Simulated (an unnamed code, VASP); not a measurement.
## Li2O in two plane-wave programs

One calculation is typed for both programs; each brings its own data sets and cutoff. How far apart do they land? The cell comes out of the VASP series on this material, whose earlier steps may have relaxed, scaled or displaced it; both programs get it as it stands.

Method: plane waves, with VASP 6.6.1 beside it; relaxation of cell and atoms at r2SCAN, in the unnamed code.

**1. The structure**

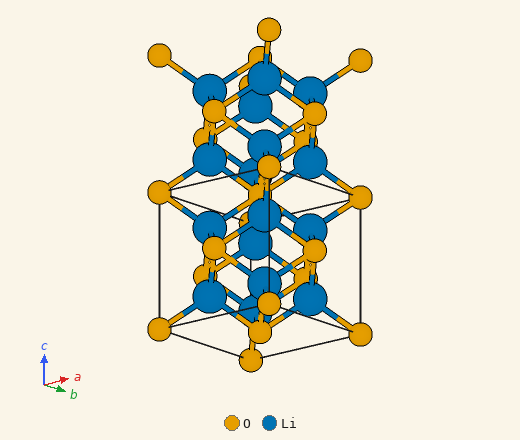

The starting structure, seen from a free direction (oxygen orange, lithium blue). 1×1×2 cells are drawn. This picture shows the conventional cell, with its axes. Some periodic images of atoms are drawn too.

Coordinates:

```
O Li
1.0
     0.00000    2.28405    2.28405
     2.28405    0.00000    2.28405
     2.28405    2.28405    0.00000
O Li
1 2
Direct
  0.00000 0.00000 0.00000
  0.75000 0.75000 0.75000
  0.25000 0.25000 0.25000
```

**2. VASP: relaxation of cell and atoms, r2SCAN**

The relaxed volume is the usual yardstick between codes: its relative difference is about their pressure difference at one cell divided by the bulk modulus.

Lines of VASP's logs that name or quote its potential files are left out.

Contents of INCAR:

```
SYSTEM = Li2O
PREC = Accurate
ENCUT = 650
EDIFF = 1E-06
NELM = 100
ISMEAR = 0
SIGMA = 0.03
LREAL = .FALSE.
ALGO = Normal
METAGGA = R2SCAN
LASPH = .TRUE.
NBANDS = 12
LORBIT = 11
LWAVE = .FALSE.
LCHARG = .FALSE.
KPAR = 4
IBRION = 2
NSW = 50
ISIF = 3
EDIFFG = -0.006
```

Contents of POSCAR:

```
Li2O
1.0
    0.0000000000      2.2840458133      2.2840458133
    2.2840458133      0.0000000000      2.2840458133
    2.2840458133      2.2840458133      0.0000000000
O Li
1 2
Direct
    0.0000000000      0.0000000000      0.0000000000
    0.7500000000      0.7500000000      0.7500000000
    0.2500000000      0.2500000000      0.2500000000
```

Contents of KPOINTS:

```
Automatic mesh
0
Gamma
8 8 8
0 0 0
```

Potentials, in the order of the species: O and Li_sv (PBE family, release 64).

Started as:

```bash
> mpirun -np 4 vasp_std
```

Numbers of over 12 decimals in the logs are rounded to 6 here.

Log:

```text
[banner, memory and clock lines left out]
running    4 mpi-ranks, on    1 nodes
 distrk:  each k-point on    1 cores,    4 groups
 distr:  one band on    1 cores,    1 groups

 POSCAR found type information on POSCAR O Li
 POSCAR found :  2 types and       3 ions
|                                                                             |
|               ----> ADVICE to this user running VASP <----                  |
|                                                                             |
|     You enforced a specific xc type in the INCAR file but a different       |
|     [... a line on the potential file left out ...]
|     I HOPE YOU KNOW WHAT YOU ARE DOING!                                     |
|                                                                             |

 LDA part: xc-table for (None), standard interpolation
 POSCAR, INCAR and KPOINTS ok, starting setup
 FFT: planning ... GRIDC
 FFT: planning ... GRID_SOFT
 FFT: planning ... GRID
 WAVECAR not read
 entering main loop
       N       E                     dE             d eps       ncg     rms          rms(c)
DAV:   1     0.485257146092E+02    0.48526E+02   -0.69248E+03   696   0.131E+03
DAV:   2    -0.149199325358E+02   -0.63446E+02   -0.60459E+02   816   0.267E+02
DAV:   3    -0.214032147335E+02   -0.64833E+01   -0.64262E+01  1296   0.623E+01
DAV:   4    -0.214574992042E+02   -0.54284E-01   -0.54274E-01   860   0.799E+00
DAV:   5    -0.214578940643E+02   -0.39486E-03   -0.39485E-03   944   0.511E-01    0.676E+00
DAV:   6    -0.167211779678E+02    0.47367E+01   -0.47577E+00   768   0.136E+01    0.206E+00
DAV:   7    -0.168093876202E+02   -0.88210E-01   -0.22301E-01   744   0.378E+00    0.158E+00
DAV:   8    -0.168495845977E+02   -0.40197E-01   -0.18181E-01   752   0.377E+00    0.808E-01
DAV:   9    -0.168476866701E+02    0.18979E-02   -0.17310E-01   744   0.275E+00    0.692E-01
DAV:  10    -0.168389097258E+02    0.87769E-02   -0.22757E-02   768   0.961E-01    0.223E-01
DAV:  11    -0.168381231853E+02    0.78654E-03   -0.29953E-03   784   0.458E-01    0.251E-02
DAV:  12    -0.168381441995E+02   -0.21014E-04   -0.65595E-05   952   0.682E-02    0.134E-02
DAV:  13    -0.168382158681E+02   -0.71669E-04   -0.21847E-05   868   0.368E-02    0.568E-03
DAV:  14    -0.168382216071E+02   -0.57390E-05   -0.27933E-06   796   0.109E-02    0.572E-04
DAV:  15    -0.168382186029E+02    0.30042E-05   -0.77270E-08   392   0.269E-03    0.438E-04
DAV:  16    -0.168382147517E+02    0.38513E-05   -0.79496E-09   380   0.852E-04    0.132E-04
DAV:  17    -0.168382144641E+02    0.28751E-06   -0.43069E-09   384   0.482E-04
   1 F= -.16838214E+02 E0= -.16838214E+02  d E =-.168382E+02
 curvature:   0.00 expect dE= 0.000E+00 dE for cont linesearch  0.000E+00
 trial: gam= 0.00000 g(F)=  0.384E-48 g(S)=  0.898E-07 ort = 0.000E+00 (trialstep = 0.100E+01)
 search vector abs. value=  0.899E-07
 reached required accuracy - stopping structural energy minimisation
```

From OUTCAR (step 2):

```text
ion  position               nearest neighbor table
   1  0.000  0.000  0.000-   2 1.98   2 1.98   2 1.98   3 1.98   3 1.98   3 1.98   3 1.98   2 1.98

  LATTYP: Found a face centered cubic cell.
 ALAT       =     4.5680916266

 Subroutine GETGRP returns: Found 48 space group operations
 (whereof 48 operations were pure point group operations)

The static configuration has the point symmetry O_h .

 Found     29 irreducible k-points:

   k-points           NKPTS =     29   k-points in BZ     NKDIM =     29   number of bands    NBANDS=     12

   dimension x,y,z NGX =    28 NGY =   28 NGZ =   28
   dimension x,y,z NGXF=    56 NGYF=   56 NGZF=   56

   ENCUT  =  650.0 eV  47.77 Ry    6.91 a.u.   6.71  6.71  6.71*2*pi/ulx,y,z

   NELECT =      12.0000    total number of electrons

 k-points in reciprocal lattice and weights: Automatic mesh
   0.00000000  0.00000000  0.00000000       0.002
   0.12500000  0.00000000  0.00000000       0.016
   0.25000000  0.00000000  0.00000000       0.016
   0.37500000  0.00000000  0.00000000       0.016
   0.50000000  0.00000000  0.00000000       0.008
   0.12500000  0.12500000  0.00000000       0.012
   0.25000000  0.12500000  0.00000000       0.047
   0.37500000  0.12500000  0.00000000       0.047
   0.50000000  0.12500000  0.00000000       0.047
[...]
-0.37500000  0.50000000  0.12500000       0.023
  -0.25000000  0.50000000  0.25000000       0.012

 average (electrostatic) potential at core
       1 -74.5097       2 -64.7050       3 -64.7050

 E-fermi :   1.3576

 k-point     1 :       0.0000    0.0000    0.0000
  band No.  band energies     occupation
    ...
      2     -42.7792      2.00000
      3     -15.3059      2.00000
      4       1.1174      2.00000
      5       1.1175      2.00000
      6       1.1175      2.00000
      7       7.4971      0.00000
      8      14.4232      0.00000
      9      14.4234      0.00000
     10      14.4234      0.00000
     11      21.6928      0.00000
    ...

 k-point     2 :       0.1250    0.0000    0.0000
  band No.  band energies     occupation
    ...
      2     -42.7909      2.00000
      3     -15.2787      2.00000
      4       0.6144      2.00000
      5       1.0431      2.00000
      6       1.0431      2.00000
      7       7.8996      0.00000
      8      14.4587      0.00000
      9      14.6472      0.00000
     10      14.6473      0.00000
     11      20.1667      0.00000
    ...

 k-point     3 :       0.2500    0.0000    0.0000
  band No.  band energies     occupation
    ...
      2     -42.8240      2.00000
      3     -15.2096      2.00000
      4      -0.4340      2.00000
      5       0.8742      2.00000
      6       0.8742      2.00000
      7       8.9011      0.00000
      8      14.2515      0.00000
      9      14.8622      0.00000
     10      14.8623      0.00000
     11      19.3709      0.00000
    ...

  Total       -0.0013640     -0.0013640     -0.0013640      0.0000000      0.0000000      0.0000000
  in kB       -0.0917023     -0.0917023     -0.0917023      0.0000000      0.0000000      0.0000000
  external PRESSURE =      -0.0917023 kB  Pullay stress =       0.0000000 kB

  energy-cutoff  :      650.00
  volume of cell :       23.83
      direct lattice vectors                 reciprocal lattice vectors
     0.000000000  2.284045813  2.284045813    -0.218909795  0.218909795  0.218909795
     2.284045813  0.000000000  2.284045813     0.218909795 -0.218909795  0.218909795
     2.284045813  2.284045813  0.000000000     0.218909795  0.218909795 -0.218909795

 POSITION                                       TOTAL-FORCE (eV/Angst)
 -----------------------------------------------------------------------------------
      0.00000      0.00000      0.00000         0.000000     -0.000000      0.000000
      3.42607      3.42607      3.42607        -0.000000      0.000000     -0.000000
      1.14202      1.14202      1.14202         0.000000     -0.000000      0.000000
 -----------------------------------------------------------------------------------
    total drift:                                0.000000      0.000000      0.000000

  FREE ENERGIE OF THE ION-ELECTRON SYSTEM (eV)
  ---------------------------------------------------
  free  energy   TOTEN  =       -16.8382144641 eV

  energy  without entropy=      -16.8382144641  energy(sigma->0) =      -16.83821446

 reached required accuracy - stopping structural energy minimisation

 total charge
# of ion       s       p       d       tot
------------------------------------------
    1        1.534   3.543   0.000   5.077
    2        2.034   0.035   0.000   2.069
    3        2.034   0.035   0.000   2.069
--------------------------------------------------
tot          5.601   3.613   0.000   9.214

[... 3 further parts left out ...]
```

CONTCAR:

```
Li2O
   1.00000000000000
     0.0000000000000000    2.2840458133000001    2.2840458133000001
     2.2840458133000001    0.0000000000000000    2.2840458133000001
     2.2840458133000001    2.2840458133000001    0.0000000000000000
  O               Li
     1     2
Direct
     0.0000000000000000    0.0000000000000000    0.0000000000000000
     0.7500000000000000    0.7500000000000000    0.7500000000000000
     0.2500000000000000    0.2500000000000000    0.2500000000000000
```

**3. The unnamed code: relaxation of cell and atoms, r2SCAN**

The unnamed code runs on its default PAW (the set named soft_2) files.

The same cell, functional, mesh and smearing now go to the unnamed code, which takes its cutoff from its data sets.

Contents of input.yaml:

```yaml
crystal:
  lattice:
    - [0.0, 2.2840458133, 2.2840458133]
    - [2.2840458133, 0.0, 2.2840458133]
    - [2.2840458133, 2.2840458133, 0.0]
  atoms:
    - { symbol: O, position: [0.0, 0.0, 0.0] }
    - { symbol: Li, position: [0.75, 0.75, 0.75] }
    - { symbol: Li, position: [0.25, 0.25, 0.25] }
hamiltonian:
  xc: r2scan
  pseudopotentials: { kind: paw }
kpoints:
  mp_grid: { grid: [8, 8, 8] }
scf:
  occupations: { method: gaussian, width: 0.03 }
relax:
  f_tol: 0.01
  max_steps: 60
  cell: { stress_tol: 0.05 }
output:
  forces: true
  stress: true
```

Started as:

```bash
> dft run input.yaml --threads 4 --pin off --max-ram 9216MiB --backend cpu --events-out ev --progress --plain --runs-dir out
```

Log:

```text
Engine: dft, aarch64-unknown-linux-gnu
Pseudopotentials: kind: paw
Pseudopotential: O, paw, valence charge 6, recommended cutoff 500 eV (meta_gga), O.paw
Pseudopotential: Li, paw, valence charge 3, recommended cutoff 500 eV (meta_gga), Li.paw
Functional definition: r2SCAN
  parameter k0 = 0.174
  parameter k1 = 0.065
  parameter a1 = 4.9479
  exchange = r2scan_x(k0 = k0, k1 = k1, a1 = a1)
  correlation = r2scan_c
Crystal: 3 atoms, lattice volume = 23.831 Å³
Basis set: ecut = 500 eV, 609 PW (Γ), exchange–correlation on 96×96×96 points (64 copies of the dense FFT grid, shifted against one another)
Bands: 10, of which v1, the nominal top of the filled ones, is band 6 counted from 1 (5 counted from 0)
Symmetry: 48 space group operations
Space group: Fm-3m (ITA 225), of the structure as read, at distance tolerance 2.9e-5 Å
k-points: 29 of 512
Non-local potential: O, projectors of the file, l = 0: 2, l = 1: 2, l = 2: 1
Non-local potential: Li, projectors of the file, l = 0: 3, l = 1: 2, l = 2: 1
PAW form: soft (Blöchl's): semilocal exchange-correlation on the pseudo side does not see the compensation charge
PAW frozen core: O, regenerated for the run's functional (the file was generated under x = pbe(κ = 0.804, μ = 0.219515), c = pbe(β = 0.066725))
PAW one-centre angular grid: O, 302 points (default); XC on 160 Gauss nodes
PAW one-centre angular grid: Li, 302 points (default); XC on 327 of its mesh's 2665 points in the sphere
Initial density: superposition of atomic densities (neutral atoms: chi_scale 0, normalization atom), corrected by the library's trained network
Initial wavefunctions: pseudopotential atomic-orbital guess
Functional: x = r2scan, c = r2scan; τ floored in thin density (d = 2e-4 eV/Å³)
SCF iter   1: F=—  HF=-982.102541 eV  |F-HF|=—  |Δ(HF+E_count)|=         —  Δρ=6.79e-3  dr2=1.20e-2  dr2_τ=6.34e-2  ethr=1.77e-3  ⟨swp⟩=5.7  Hψ=1689  notcnv=0
preconditioner: auto → none  [insulator: Δε(μ)=5.885 eV  Ē_g=17.608 eV  σ=0.030 eV  W_gap=1.00  n_scr=8 (ndim 8)  ℏωp=21.5 eV  f_vac=0.000  D(μ)=0.00/eV (n_scr^D=0)  ε∞_Penn≈2.5]
SCF iter   2: F=—  HF=-982.197108 eV  |F-HF|=—  |Δ(HF+E_count)|=   9.46e-2  Δρ=5.17e-3  dr2=2.16e-3  dr2_τ=6.72e-4  ethr=1.00e-4  ⟨swp⟩=3.0  Hψ=921  notcnv=0
SCF iter   3: F=—  HF=-982.196906 eV  |F-HF|=—  |Δ(HF+E_count)|=   2.03e-4  Δρ=1.73e-3  dr2=5.20e-4  dr2_τ=4.28e-5  ethr=1.80e-5  ⟨swp⟩=2.1  Hψ=476  notcnv=0
SCF iter   4: F=—  HF=-982.196850 eV  |F-HF|=—  |Δ(HF+E_count)|=   5.59e-5  Δρ=6.39e-4  dr2=4.89e-5  dr2_τ=4.70e-6  ethr=4.33e-6  ⟨swp⟩=1.0  Hψ=290  notcnv=0
SCF iter   5: F=—  HF=-982.196844 eV  |F-HF|=—  |Δ(HF+E_count)|=   5.54e-6  Δρ=1.44e-4  dr2=1.35e-6  dr2_τ=3.31e-7  ethr=4.08e-7  ⟨swp⟩=1.1  Hψ=294  notcnv=0
SCF iter   6: F=-982.196844 eV  HF=-982.196844 eV  |F-HF|=3.21e-8  |Δ(HF+E_count)|=   1.79e-7  Δρ=2.69e-5  dr2=5.24e-8  dr2_τ=8.92e-9  ethr=8.33e-10  ⟨swp⟩=2.0  Hψ=1042  notcnv=0
SCF 1 converged in 6 iterations: F = -982.196844 eV  dr2 = 5.24e-8
  greatest PAW one-centre occupation: 0.999 electrons in one spin orbital (limit 2), on the Li atom at site 2 (counted from 0), in its partial waves of l = 0
relax step   1: F+E_penalty+E_count = -982.19684432 eV  Δ(F+E_penalty+E_count) = +0.000e0 eV  max|allowed force component| = 3.392e-17 eV/Å  Δτ_max = 0.0000 Å  P = +0.275 GPa  Ω = 23.831 Å³  (6 SCF iters, dr2 threshold 1.00e-7 eV, accepted)
[...]
relax step   2: F+E_penalty+E_count = -982.19687203 eV  Δ(F+E_penalty+E_count) = -2.771e-5 eV  max|allowed force component| = 1.187e-16 eV/Å  Δτ_max = 0.0000 Å  P = +0.188 GPa  Ω = 23.855 Å³  energy of the carried Pulay correction = -6.041e-6 eV  (3 SCF iters, dr2 threshold 1.89e-7 eV, accepted)
[...]
relax step   3: F+E_penalty+E_count = -982.19688905 eV  Δ(F+E_penalty+E_count) = -1.702e-5 eV  max|allowed force component| = 1.295e-16 eV/Å  Δτ_max = 0.0000 Å  P = +0.002 GPa  Ω = 23.905 Å³  energy of the carried Pulay correction = -1.907e-5 eV  (4 SCF iters, dr2 threshold 8.81e-8 eV, accepted)
[...]
relax step   4: F+E_penalty+E_count = -982.19690329 eV  Δ(F+E_penalty+E_count) = -1.424e-5 eV  max|allowed force component| = 1.234e-16 eV/Å  Δτ_max = 0.0000 Å  P = +0.002 GPa  Ω = 23.905 Å³  stress off target by 2.31e-3 GPa  SCF on the basis re-selected at this cell (its energy is not comparable with the rows above)  (4 SCF iters)
basis re-selected at this cell: Δ(F+E_penalty+E_count) = -1.424e-5 eV, ΔP = -0.000 GPa vs the last step (what re-selecting the basis moved, of the pressure what is left beyond the Pulay correction that the steps carried, after the strain that the cell walked since its last selection, with what the two solves' SCF thresholds leave and, on support functions, any second-order correction that the steps lacked; it is no m [...]
SCF converged after 4 iterations
Free energy (F): -982.196903 eV
Harris-Foulkes:  -982.196903 eV  (|F-HF|=5.68e-13)
Internal energy: -982.196903 eV  (E = F + TS)
E sigma→0 (E₀):  -982.196903 eV
Fermi energy:    5.617842 eV
--- Per-component energies (eV) ---
  E_band       = -182.789170
  E_kinetic    = 224.593156
  E_local      = -562.317735  (includes V_loc(G=0)·N_el)
  E_nonlocal   = -18.737507
  E_hartree    = 186.535976
  E_xc         = -96.850828
  E_vxc        = -139.486850  (∫ρ·V_xc dr)
  E_paw        = -203.780966  (= ΣΔE_a)
  E_vpaw       = -68.955400  (= ΣTr[D̂ρ^β])
  E_aug_tail   = 0.000911  (compensation charges beyond the density's cutoff)
  E_vtau       = 9.042285  (kinetic-family band-sum trace: ∫τ·v_τ [+ j·A + Jᵃ·Aᵃ] dr)
  E_ewald      = -511.607970
  E_core_change = -0.031941  (= ΣΔE_core)
  E_smearing   = -0.000000  (= −TS)
  E_closure    = -0.000000  (closes the sum)
  Σ components = -982.196903   (vs F -982.196903, Δ=0.00e0)
--- Forces (eV/Å), atoms counted from 1 ---
  atom   1  O     -0.00000000    -0.00000000    -0.00000000
  atom   2  Li    -0.00000000    -0.00000000    -0.00000000
  atom   3  Li     0.00000000     0.00000000     0.00000000
  max |Σ_I F_I| component: 2.78e-17 eV/Å
--- Stress (GPa, compression-positive) ---
        0.002309      -0.000000      -0.000000
        0.000000       0.002309       0.000000
       -0.000000       0.000000       0.002309
  P = ⅓ Tr σ = 0.0023 GPa (0.023 kbar)
--- Relaxed structure (3 steps of the walk, 3 accepted, 1 SCFs on fresh bases) ---
  F+E_penalty+E_count = -982.19690329 eV   max|allowed force component| = 1.234e-16 eV/Å   (the final SCF, on the basis selected at the relaxed cell)
  cell:  # Å, volume = 23.9052 Å³
    - [0, 2.286409, 2.286409]
    - [2.286409, 0, 2.286409]
    - [2.286409, 2.286409, 0]
  atoms:
    - { symbol: O, position: [0, 0, 0] }
    - { symbol: Li, position: [0.750000, 0.750000, 0.750000] }
    - { symbol: Li, position: [0.25, 0.25, 0.25] }
```

Run time: 1.5 s. Hardware: 4 threads of Arm Neoverse V1, shared host; peak memory 0.34 GiB.

**4. Differences**

Known differences besides the PAW data sets themselves: VASP keeps PBE cores, the unnamed code makes them for the functional; both relaxations stop at a tolerance, which leaves soft axes loose, and VASP keeps its plane-wave basis; the cutoff is 500 eV in the unnamed code and 650 eV in VASP; the unnamed code adds a Pulay correction to the stress that steers its cell, VASP none. Total energies have different zeros and are not compared.

Compared:

| quantity | unnamed code | VASP | difference |
| --- | --- | --- | --- |
| volume (Å³) | 23.91 | 23.83 | +0.31 % |
| edge a after relaxation, in the typed setting (Å) | 3.233 | 3.230 | +0.11 % |

The walks stopped with 0.00 GPa left in the unnamed code and -0.01 GPa in VASP; each walk ends within a tolerance, so the volume difference is uncertain by about these residues over the bulk modulus, most in soft cells.

**5. What came out**

```
difference in volume (relaxation of cell and atoms, r2SCAN) : 0.31 %
```

What this shows: The difference in volume is 0.31 % (relaxation of cell and atoms, r2SCAN), within the 1.2 % picked in this series as the mark of a large difference, as far as the stopping tolerances let one tell. 1 further run on this material is not shown. Differences of this kind measure data sets and numerical settings, not the functional's error against experiment.

[Lines on the potential files, build, host, timing and source positions are cut from VASP's logs without a mark.]

[Logs are printed without paths, hosts, clocks, repeated set-up lines and the standing remarks that a program may print on its own settings, such as how far it seeks lower states.]

[Hosts, paths, dates, database ids (printed as entryN), source tags and the programs' standing remarks are cut or masked in the printed files.]
